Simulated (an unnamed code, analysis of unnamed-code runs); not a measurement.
**monolayer CaHBr with V_Ca**

Question: what does V_Ca cost in monolayer CaHBr, which spin state does it take, and where do its states lie against the vacuum level? Model: a cell of 54 host atoms with 1 Ca taken out, with vacuum above and below.

Calculated with the unnamed code; plane-wave PAW DFT, PBE and PBE0; supercells relaxed in a periodic cell with vacuum, the primitive cell and the final single points with the Coulomb interaction cut along the normal.

## Step 1: Set-up

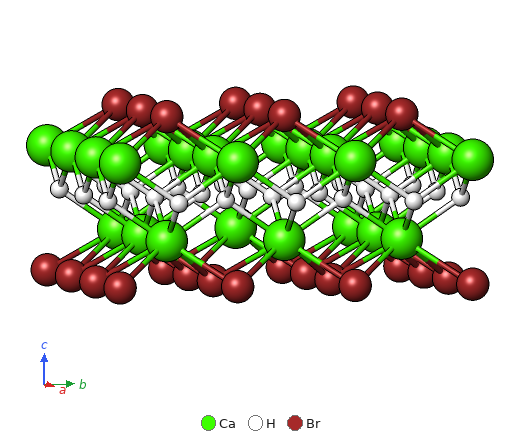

Start, viewed from the side, with the c axis up; calcium green, hydrogen white, bromine red. Some periodic images of atoms are drawn too.

The cell holds 53 atoms: 17 Ca, 18 H and 18 Br. Its edges and angles: a = 11.489 Å, b = 11.489 Å, c = 38.000 Å, α = 90.0°, β = 90.0°, γ = 90.0°. It derives from CaHBr (CaHBr monolayer (from P4/nmm)), repeated 3×3×1. Vacuum lies along c. Nearest the centre at fractional (0.500, 0.500, 0.466): H32 at 2.31 Å, H45 at 2.31 Å, H27 at 2.31 Å, H26 at 2.31 Å, Br53 at 3.04 Å, Br47 at 3.04 Å, Br35 at 3.04 Å, Br29 at 3.04 Å.

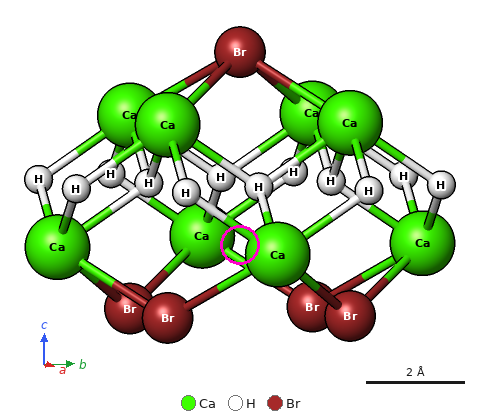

The atoms within 5 Å of the centre. A ring marks the centre wherever it is empty.

As a file:

```xyz
53
Lattice="11.4891 0.0000 0.0000 0.0000 11.4891 0.0000 0.0000 0.0000 38.0000" Properties=species:S:1:pos:R:3
Ca    0.0000    0.0000   20.2971
Ca    1.9149    1.9149   17.7029
H     1.9149    0.0000   19.0000
H     0.0000    1.9149   19.0000
Br    1.9149    1.9149   21.6770
Br    0.0000    0.0000   16.3230
Ca    0.0000    3.8297   20.2971
Ca    1.9149    5.7446   17.7029
H     1.9149    3.8297   19.0000
H     0.0000    5.7446   19.0000
Br    1.9149    5.7446   21.6770
Br    0.0000    3.8297   16.3230
Ca    0.0000    7.6594   20.2971
Ca    1.9149    9.5743   17.7029
H     1.9149    7.6594   19.0000
H     0.0000    9.5743   19.0000
Br    1.9149    9.5743   21.6770
Br    0.0000    7.6594   16.3230
Ca    3.8297    0.0000   20.2971
Ca    5.7446    1.9149   17.7029
H     5.7446    0.0000   19.0000
H     3.8297    1.9149   19.0000
Br    5.7446    1.9149   21.6770
Br    3.8297    0.0000   16.3230
Ca    3.8297    3.8297   20.2971
H     5.7446    3.8297   19.0000
H     3.8297    5.7446   19.0000
Br    5.7446    5.7446   21.6770
Br    3.8297    3.8297   16.3230
Ca    3.8297    7.6594   20.2971
Ca    5.7446    9.5743   17.7029
H     5.7446    7.6594   19.0000
H     3.8297    9.5743   19.0000
Br    5.7446    9.5743   21.6770
Br    3.8297    7.6594   16.3230
Ca    7.6594    0.0000   20.2971
Ca    9.5743    1.9149   17.7029
H     9.5743    0.0000   19.0000
H     7.6594    1.9149   19.0000
Br    9.5743    1.9149   21.6770
Br    7.6594    0.0000   16.3230
Ca    7.6594    3.8297   20.2971
Ca    9.5743    5.7446   17.7029
H     9.5743    3.8297   19.0000
H     7.6594    5.7446   19.0000
Br    9.5743    5.7446   21.6770
Br    7.6594    3.8297   16.3230
Ca    7.6594    7.6594   20.2971
Ca    9.5743    9.5743   17.7029
H     9.5743    7.6594   19.0000
H     7.6594    9.5743   19.0000
Br    9.5743    9.5743   21.6770
Br    7.6594    7.6594   16.3230
```

The cell's shortest repeat is 11.5 Å.

## Step 2: The perfect sheet

One layer is cut from the bulk crystal and relaxed, atoms and in-plane cell, with the Coulomb interaction cut along the normal so that the layer doesn't feel its images.

cell/input.yaml reads:

```yaml
crystal:
  lattice:
    - [3.858, 0.0, 0.0]
    - [0.0, 3.858, 0.0]
    - [0.0, 0.0, 29.22126]
  atoms:
    - { symbol: Ca, position: [0.0, 0.0, 0.5379019] }
    - { symbol: Ca, position: [0.5, 0.5, 0.4620981] }
    - { symbol: H, position: [0.5, 0.0, 0.5] }
    - { symbol: H, position: [0.0, 0.5, 0.5] }
    - { symbol: Br, position: [0.5, 0.5, 0.5893401] }
    - { symbol: Br, position: [0.0, 0.0, 0.4106599] }
  periodic: [true, true, false]
basis:
  ecutwfc: 420
  xc_grid: 2
hamiltonian:
  xc: pbe
kpoints:
  mp_grid: { grid: [9, 9, 1] }
scf:
  occupations: { method: fermi_dirac, width: 0.02 }
  max_iter: 100
relax:
  f_tol: 0.005
  max_steps: 60
  cell: {}
output:
  forces: true
checkpoint:
  write: "../cell.run"
  compress: false
  write_wavefunctions: false
  write_every: 100000
```

Command:

```
$ dft run input.yaml --threads 4 --pin off --max-ram 10362MiB --backend cpu --events-out ev --progress --plain --runs-dir out
```

Numbers of over 12 decimals in the logs are rounded to 6 here.

Output:

```text
[... repeated set-up lines and file paths are left out, and long positions are rounded to six places ...]
Warning: crystal.periodic: the lattice vector that does not repeat stood 0.000° off the slab's normal, 29.221 Å along it as the deck builds it. [...]
crystal.periodic: the lattice vector that does not repeat stood 0.000° off the slab's normal, 29.221 Å along it as the deck builds it. [...]
Engine: dft, x86_64-unknown-linux-gnu
Pseudopotentials: kind: paw
Pseudopotential: Ca, paw, valence charge 10, recommended cutoff 420 eV (normal), Ca.paw
Pseudopotential: H, paw, valence charge 1, recommended cutoff 420 eV (normal), H.paw
Pseudopotential: Br, paw, valence charge 7, recommended cutoff 420 eV (normal), Br.paw
Functional definition: PBE
  parameter kappa = 0.804
  parameter beta = 0.066725
  exchange = pbe_x(kappa = kappa, mu = beta*pi^2/3)
  correlation = pbe_c(beta = beta)
Crystal: 6 atoms, lattice volume = 509.671 Å³
Basis set: ecut = 420 eV, 10043 PW (Γ), exchange–correlation on 54×54×480 points (8 copies of the dense FFT grid, shifted against one another)
Bands: 24, of which v1, the nominal top of the filled ones, is band 18 counted from 1 (17 counted from 0)
Symmetry: 16 space group operations
Space group: P4/nmm (ITA 129), of the structure as read, at distance tolerance 8.0e-5 Å
k-points: 15 of 81
Non-local potential: Ca, projectors of the file, l = 0: 3, l = 1: 2, l = 2: 2
Non-local potential: H, projectors of the file, l = 0: 2, l = 1: 1
Non-local potential: Br, projectors of the file, l = 0: 2, l = 1: 2, l = 2: 2
PAW form: soft (Blöchl's): semilocal exchange-correlation on the pseudo side does not see the compensation charge
PAW one-centre angular grid: Ca, 110 points (default); XC on 64 Gauss nodes
PAW one-centre angular grid: H, 110 points (default); XC on 64 Gauss nodes
PAW one-centre angular grid: Br, 110 points (default); XC on 64 Gauss nodes
Initial density: superposition of atomic densities (neutral atoms: chi_scale 0, normalization atom), corrected by the library's trained network
Initial wavefunctions: pseudopotential atomic-orbital guess
Functional: x = pbe(κ = 0.804, μ = 0.219515), c = pbe(β = 0.066725)
SCF iter   1: F=—  HF=-9239.692435 eV  |F-HF|=—  |Δ(HF+E_count)|=         —  Δρ=5.28e-4  dr2=1.29e-3  ethr=1.77e-3  ⟨swp⟩=24.4  Hψ=4381  notcnv=0
preconditioner: auto → Resta (q_TF=auto, 1.754 Å⁻¹)  ε∞=1.7  [insulator: Δε(μ)=4.559 eV  Ē_g=9.119 eV  σ=0.020 eV  W_gap=1.00  n_scr=46 (ndim 8)  ℏωp=7.4 eV  f_vac=0.738  D(μ)=0.00/eV (n_scr^D=0)  ε∞_Penn≈1.7  vacuum switching on, ρ_ref=6.0e-3 e/Å³]
SCF iter   2: F=—  HF=-9239.694053 eV  |F-HF|=—  |Δ(HF+E_count)|=   1.62e-3  Δρ=2.48e-4  dr2=2.12e-4  ethr=3.58e-6  ⟨swp⟩=3.9  Hψ=1084  notcnv=0  defer=23
[...]
relax step   5: F+E_penalty+E_count = -9239.88227025 eV  Δ(F+E_penalty+E_count) = -3.422e-4 eV  max|allowed force component| = 7.491e-3 eV/Å  Δτ_max = 0.0018 Å  P = -0.046 N/m  Ω = 502.575 Å³  energy of the carried Pulay correction = +4.336e-4 eV  fix = [c, alpha, beta]  reactions: c +0.000 N/m  (5 SCF iters, dr2 threshold 2.83e-8 eV, accepted)
[...]
relax step   7: F+E_penalty+E_count = -9239.88191175 eV  Δ(F+E_penalty+E_count) = +4.108e-4 eV  max|allowed force component| = 1.250e-4 eV/Å  Δτ_max = 0.0000 Å  P = -0.006 N/m  Ω = 502.222 Å³  fix = [c, alpha, beta]  reactions: c +0.000 N/m  stress off target by 5.67e-3 N/m on what of the cell is left free  SCF on the basis re-selected at this cell (its energy is not comparable with the rows above)  (6 SCF iters)
basis re-selected at this cell: Δ(F+E_penalty+E_count) = +4.108e-4 eV, ΔP = -0.003 N/m vs the last step (what re-selecting the basis moved, of the pressure what is left beyond the Pulay correction that the steps carried, after the strain that the cell walked [...]
SCF converged after 6 iterations
Free energy (F): -9239.881912 eV
Harris-Foulkes:  -9239.881912 eV  (|F-HF|=3.64e-12)
Internal energy: -9239.881912 eV  (E = F + TS)
E sigma→0 (E₀):  -9239.881912 eV
Fermi energy:    -4.728091 eV
--- Per-component energies (eV) ---
  E_band       = -714.877531
  E_kinetic    = 851.267102
  E_local      = -51944.328465  (includes V_loc(G=0)·N_el)
  E_nonlocal   = 270.127856
  E_hartree    = 25418.481046
  E_xc         = -823.657645
  E_vxc        = -575.585819  (∫ρ·V_xc dr)
  E_paw        = -6210.796060  (= ΣΔE_a)
  E_vpaw       = -153.317890  (= ΣTr[D̂ρ^β])
  E_aug_tail   = -0.002470  (compensation charges beyond the density's cutoff)
  E_ewald      = 23199.026724
  E_smearing   = -0.000000  (= −TS)
  E_closure    = -0.000000  (closes the sum)
  Σ components = -9239.881912   (vs F -9239.881912, Δ=0.00e0)
--- Forces (eV/Å), atoms counted from 1 ---
  atom   1  Ca     0.00000000    -0.00000000     0.00003515
  atom   2  Ca     0.00000000    -0.00000000    -0.00003515
  atom   3  H      0.00000000    -0.00000000    -0.00000000
  atom   4  H      0.00000000    -0.00000000     0.00000000
  atom   5  Br     0.00000000     0.00000000    -0.00012498
  atom   6  Br     0.00000000     0.00000000     0.00012498
  max |Σ_I F_I| component: 3.12e-24 eV/Å
--- 2D stress c σ (N/m, compression-positive) ---
       -0.005671       0.000000       0.000000
        0.000000      -0.005671       0.000000
        0.000000       0.000000       0.000000
  P = ½ c Tr σ = -0.0057 N/m
--- Relaxed structure (6 steps of the walk, 6 accepted, 1 SCFs on fresh bases) ---
  F+E_penalty+E_count = -9239.88191175 eV   max|allowed force component| = 1.250e-4 eV/Å   (the final SCF, on the basis selected at the relaxed cell)
  cell:  # Å, volume = 502.2223 Å³
    - [3.829703, 0, 0.0]
    - [0, 3.829703, 0.0]
    - [0.0, 0.0, 34.242521162104]
  atoms:
    - { symbol: Ca, position: [0, 0, 0.464561] }
    - { symbol: Ca, position: [0.500000, 0.500000, 0.388801] }
    - { symbol: H, position: [0.500000, 0, 0.426681] }
    - { symbol: H, position: [0, 0.500000, 0.426681] }
    - { symbol: Br, position: [0.500000, 0.500000, 0.504858] }
    - { symbol: Br, position: [0, 0, 0.348504] }
```

It took 12 s on 4 threads of Intel Xeon 6975P-C (Granite Rapids), shared host; peak memory 0.82 GiB; 45 s of CPU time.

The in-plane vectors went from 3.858 and 3.858 Å, as in the bulk, to 3.830 and 3.830 Å; the layer is 5.35 Å thick between its outer atoms.

## Step 3: Does the sheet stay flat and symmetric?

The defect-free supercell is relaxed from atoms displaced by 0.08 Å at random. A buckling or a charge-density wave of the sheet itself would otherwise be counted to the defect.

pristine.relax/input.yaml reads:

```yaml
crystal:
  lattice:
    - [11.4891101641, 0.0, 0.0]
    - [0.0, 11.4891101641, 0.0]
    - [0.0, 0.0, 17.0]
  atoms:
    - { symbol: Ca, position: [0.0, 0.0, 0.5762996175] }
    - { symbol: Ca, position: [0.1666666667, 0.1666666667, 0.4237003825] }
    - { symbol: H, position: [0.1666666667, 0.0, 0.5] }
    - { symbol: H, position: [0.0, 0.1666666667, 0.5] }
[... 44 atom lines left out ...]
    - { symbol: Ca, position: [0.6666666667, 0.6666666667, 0.5762996175] }
    - { symbol: Ca, position: [0.8333333333, 0.8333333333, 0.4237003825] }
    - { symbol: H, position: [0.8333333333, 0.6666666667, 0.5] }
    - { symbol: H, position: [0.6666666667, 0.8333333333, 0.5] }
    - { symbol: Br, position: [0.8333333333, 0.8333333333, 0.6574693028] }
    - { symbol: Br, position: [0.6666666667, 0.6666666667, 0.3425306972] }
basis:
  ecutwfc: 420
  xc_grid: 2
hamiltonian:
  xc: pbe
kpoints:
  mp_grid: { grid: [2, 2, 1] }
scf:
  occupations: { method: fermi_dirac, width: 0.01 }
  max_iter: 100
output:
  forces: true
relax:
  f_tol: 0.015
  max_steps: 100
  random_displacement: { amplitude: 0.08, seed: 5946 }
```

Output:

```text
[...]
Crystal: 54 atoms, lattice volume = 2243.994 Å³
Basis set: ecut = 420 eV, 43817 PW (Γ), exchange–correlation on 160×160×240 points (8 copies of the dense FFT grid, shifted against one another)
Bands: 216, of which v1, the nominal top of the filled ones, is band 162 counted from 1 (161 counted from 0)
Symmetry: 1 space group operations
k-points: 4
[...]
SCF iter   1: F=—  HF=-83158.329540 eV  |F-HF|=—  |Δ(HF+E_count)|=         —  Δρ=8.03e-4  dr2=1.67e-2  ethr=1.77e-3  ⟨swp⟩=14.8  Hψ=5662  notcnv=0  defer=81
[...]
SCF iter   6: F=-83158.343388 eV  HF=-83158.343388 eV  |F-HF|=1.57e-7  |Δ(HF+E_count)|=   8.84e-7  Δρ=2.23e-6  dr2=1.21e-7  ethr=5.70e-10  ⟨swp⟩=2.0  Hψ=2554  notcnv=0
SCF 1 converged in 6 iterations: F = -83158.343388 eV  dr2 = 1.21e-7
[...]
- { symbol: Br, position: [-0.000182, 0.666733, 0.342460] }
    - { symbol: Ca, position: [0.333177, 0.000140, 0.576261] }
    - { symbol: Ca, position: [0.499810, 0.166816, 0.423625] }
    - { symbol: H, position: [0.499820, 0.000159, 0.499913] }
    - { symbol: H, position: [0.333178, 0.166811, 0.499956] }
    - { symbol: Br, position: [0.499760, 0.166772, 0.657440] }
    - { symbol: Br, position: [0.333128, 0.000110, 0.342498] }
[...]
- { symbol: Ca, position: [0.666503, 0.333416, 0.576207] }
    - { symbol: Ca, position: [0.833190, 0.500099, 0.423657] }
    - { symbol: H, position: [0.833149, 0.333447, 0.499965] }
    - { symbol: H, position: [0.666477, 0.500042, 0.499951] }
    - { symbol: Br, position: [0.833140, 0.500080, 0.657431] }
    - { symbol: Br, position: [0.666515, 0.333456, 0.342463] }
    - { symbol: Ca, position: [0.666509, 0.666773, 0.576202] }
    - { symbol: Ca, position: [0.833167, 0.833457, 0.423652] }
    - { symbol: H, position: [0.833182, 0.666797, 0.499920] }
    - { symbol: H, position: [0.666490, 0.833483, 0.499918] }
    - { symbol: Br, position: [0.833077, 0.833394, 0.657412] }
    - { symbol: Br, position: [0.666438, 0.666739, 0.342539] }
[key lines of the parts left out:]
SCF converged after 5 iterations
Free energy (F): -83158.934969 eV
Fermi energy:    0.426860 eV
```

Elapsed: 51 s, on 4 threads; peak memory 7.8 GiB; 3.2 min of CPU time.

At a 2×2×1 Γ-centred mesh the symmetric supercell lies within 1 meV an atom of the primitive cell's dense mesh.

It returns to the energy of the symmetric cell, so the symmetric sheet is kept as the host.

## Step 4: Band edges against the vacuum level

With the interaction cut along the normal, the potential far from the sheet is the zero of energy, so band edges and defect states of different cells share one scale, as long as a cell has no dipole along the normal.

host/input.yaml reads:

```yaml
crystal:
  lattice:
    - [3.829703388, 0.0, 0.0]
    - [0.0, 3.829703388, 0.0]
    - [0.0, 0.0, 38.0]
  atoms:
    - { symbol: Ca, position: [0.0, 0.0, 0.5341340394] }
    - { symbol: Ca, position: [0.5, 0.5, 0.4658659606] }
    - { symbol: H, position: [0.5, 0.0, 0.5] }
    - { symbol: H, position: [0.0, 0.5, 0.5] }
    - { symbol: Br, position: [0.5, 0.5, 0.5704467933] }
    - { symbol: Br, position: [0.0, 0.0, 0.4295532067] }
  periodic: [true, true, false]
basis:
  ecutwfc: 420
  xc_grid: 2
hamiltonian:
  xc: pbe
kpoints:
  mp_grid: { grid: [6, 6, 1] }
  band_path: { path: [VBM, CBM], npoints: 1 }
scf:
  occupations: { method: fixed }
  max_iter: 100
output:
  forces: true
  eigenvalues: true
  write_potential: true
  volumetric_format: npy
```

Output:

```text
[...]
Crystal: 6 atoms, lattice volume = 557.332 Å³
Basis set: ecut = 420 eV, 10887 PW (Γ), exchange–correlation on 54×54×512 points (8 copies of the dense FFT grid, shifted against one another)
Bands: 24, of which v1, the nominal top of the filled ones, is band 18 counted from 1 (17 counted from 0)
Symmetry: 16 space group operations
[...]
k-points: 10 of 36
[...]
SCF iter   1: F=—  HF=-9239.880123 eV  |F-HF|=—  |Δ(HF+E_count)|=         —  Δρ=5.18e-4  dr2=1.37e-3  ethr=1.77e-3  ⟨swp⟩=10.8  Hψ=1699  notcnv=0  defer=38
[...]
SCF iter   6: F=-9239.881664 eV  HF=-9239.881663 eV  |F-HF|=3.68e-8  |Δ(HF+E_count)|=   2.15e-8  Δρ=1.28e-6  dr2=1.34e-8  ethr=2.78e-10  ⟨swp⟩=45.0  Hψ=4155  notcnv=0
SCF 1 converged in 6 iterations: F = -9239.881664 eV  dr2 = 1.34e-8
[...]
NSCF: frozen V_eff on 10 k-points
[...]
WARN: The output density's exchange-correlation potential varies sharply where the density is thin. Do not read a vacuum level from v_tot or v_xc, or from such a field of the output density. [...]
SCF converged after 6 iterations
Free energy (F): -9239.881664 eV
[...]
Internal energy: -9239.881664 eV  (E = F + TS)
E sigma→0 (E₀):  -9239.881664 eV
Fermi energy:    -6.858572 eV
[...]
--- Forces (eV/Å), atoms counted from 1 ---
  atom   1  Ca    -0.00000000     0.00000000     0.00016674
  atom   2  Ca    -0.00000000     0.00000000    -0.00016674
  atom   3  H      0.00000000     0.00000000    -0.00000000
  atom   4  H      0.00000000     0.00000000     0.00000000
  atom   5  Br     0.00000000     0.00000000    -0.00030386
  atom   6  Br     0.00000000     0.00000000     0.00030386
  max |Σ_I F_I| component: 3.79e-19 eV/Å
--- Band table (eV; the first three rows and the last of 10) ---
[...]
[... further k-points left out ...]
  ° read free of the cell's end (the report's vacuum.weakly_bound_levels)
```

Run time: 4.4 s. Hardware: 4 threads; peak memory 0.82 GiB.

The band edges were searched for over the zone, on the density of this mesh. The valence top lies 6.85 eV and the conduction bottom 2.63 eV below the vacuum level: a gap of 4.22 eV.

(Part 1 of 3 ends here.)

[Logs are printed without paths, hosts, clocks, repeated set-up lines and the standing remarks that a program may print on its own settings, such as how far it seeks lower states.]

[Hosts, paths, dates, database ids (printed as entryN), source tags and the programs' standing remarks are cut or masked in the printed files.]

[Maps of the electrostatic potential energy from the unnamed code leave out the sawtooth potential of an applied field or a dipole correction, so their vacuum need not be flat.]
